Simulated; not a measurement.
Run report: CO, geometry relaxation

CO, computed with RKS PBE0-D4/def2-TZVP.

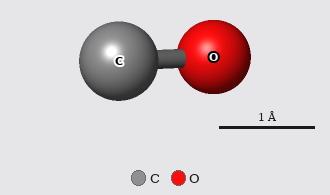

*The input geometry (ball-and-stick view, seen at a tilt).*

Bond lengths as drawn: C–O 1.12 Å.

**Input file**
```yaml
crystal:
  periodic: [false, false, false]
  atoms:
    - {symbol: C, position_ang: [-0.902811, 0.325407, -1.793048]}
    - {symbol: O, position_ang: [-1.675850, -0.448108, -2.051417]}
basis:
  gaussian: {orbitals: def2-TZVP}
hamiltonian: {xc: pbe0, dispersion: d4}
relax: {f_tol: 0.005, max_steps: 200}
```

Run on 2 threads of Arm Neoverse V1, 23 GiB of memory available, shared host.

Launched with:
```bash
dft run in.yaml --threads 2 --pin off --events-out ev --progress --plain --max-ram 5222MiB
```

**What the program printed**
```
Functional definition: PBE0
  name "PBE0"
  cite "Adamo & Barone, J. Chem. Phys. 110, 6158 (1999) doi:10.1063/1.478522"
  cite "Perdew, Burke & Ernzerhof, Phys. Rev. Lett. 77, 3865 (1996) doi:10.1103/PhysRevLett.77.3865"
  parent pbe
  parameter a = 0.25
  parameter kappa = 0.804
  parameter beta = 0.06672455060314922
  exchange = (1 - a)*pbe_x(kappa = kappa, mu = beta*pi^2/3) + a*exact_x
  correlation = pbe_c(beta = beta)
331 factors; their error is unknown
mean field evaluation 1: about -3079.5649 eV, gradient 3.2e1 eV
mean field evaluation 2: about -3075.8056 eV, gradient 5.7e1 eV
mean field evaluation 4: about -3081.1592 eV, gradient 6.3e-1 eV
mean field evaluation 8: about -3081.1718 eV, gradient 1.5e-1 eV
mean field -3081.17183902 eV, -113.2309765908 hartree, gradient 2.3e-5 eV, S^2 0.000000; 0 other end points of the search recorded, 0 dependent functions left out
the calculation of the forces begins
reference -3081.17185497 eV, -113.2309771769 hartree; 7, 7 occupied and 55, 55 virtual orbitals, 331 factors
relax step   1: F+E_penalty+E_count = -3081.18043861 eV  Δ(F+E_penalty+E_count) = +0.000e0 eV  max|allowed force component| = 2.604e-2 eV/Å  Δτ_max = 0.0000 Å  (23 SCF iters, accepted)
these checks for a lower state are left out or cut short: starts, cluster_reference, orbital_swaps, neighbouring_geometries, increment
331 factors; their error is unknown
mean field evaluation 16: about -3081.1600 eV, gradient 1.5e-1 eV
mean field -3081.17184466 eV, -113.2309767980 hartree, gradient 1.9e-5 eV, S^2 0.000000; 0 other end points of the search recorded, 0 dependent functions left out
the calculation of the forces begins
reference -3081.17186061 eV, -113.2309773841 hartree; 7, 7 occupied and 55, 55 virtual orbitals, 331 factors
relax step   2: F+E_penalty+E_count = -3081.18044427 eV  Δ(F+E_penalty+E_count) = -5.661e-6 eV  max|allowed force component| = 4.535e-4 eV/Å  Δτ_max = 0.0002 Å  (28 SCF iters, accepted)
331 factors; their error is unknown
mean field evaluation 32: about -3075.8173 eV, gradient 5.7e1 eV
mean field -3081.17184466 eV, -113.2309767980 hartree, gradient 1.9e-5 eV, S^2 0.000000; 1 other end points of the search recorded, 0 dependent functions left out
the calculation of the forces begins
reference -3081.17186061 eV, -113.2309773841 hartree; 7, 7 occupied and 55, 55 virtual orbitals, 331 factors
Total energy: -3081.18046022 eV, -113.2312934138 hartree
Atom 0 at    -0.902916     0.325302    -1.793083 Å, force     0.000453     0.000453     0.000151 eV/Å
Atom 1 at    -1.675745    -0.448003    -2.051382 Å, force    -0.000453    -0.000453    -0.000151 eV/Å
Dipole moment:    -0.018299    -0.018311    -0.006116 e Å
```

**Trajectory as extended XYZ (Å, eV, eV/Å), 2 frames, from step=1 to step=2**
```
2
Properties=species:S:1:pos:R:3:forces:R:3 step=1 energy=-3081.18044
C    -0.9028    0.3254   -1.7930   -0.0260  -0.0260  -0.0087
O    -1.6759   -0.4481   -2.0514    0.0260   0.0260   0.0087
2
Properties=species:S:1:pos:R:3:forces:R:3 step=2 energy=-3081.18044
C    -0.9029    0.3253   -1.7931    0.0005   0.0005   0.0002
O    -1.6757   -0.4480   -2.0514   -0.0005  -0.0005  -0.0002
```

**Key numbers**

| quantity | value |
| --- | --- |
| outcome | converged |
| total energy | −3081.1805 eV |
| mean-field energy | −3081.1719 eV |
| dispersion energy | −0.0086 eV |
| SCF solution under orbital rotations | stable |
| largest force (length of the vector) at the end | 0.001 eV/Å |
| dipole moment | 0.13 D |
| wall time | 0.95 s (CPU time 1.6 s) |
| peak memory | 0.37 GiB |
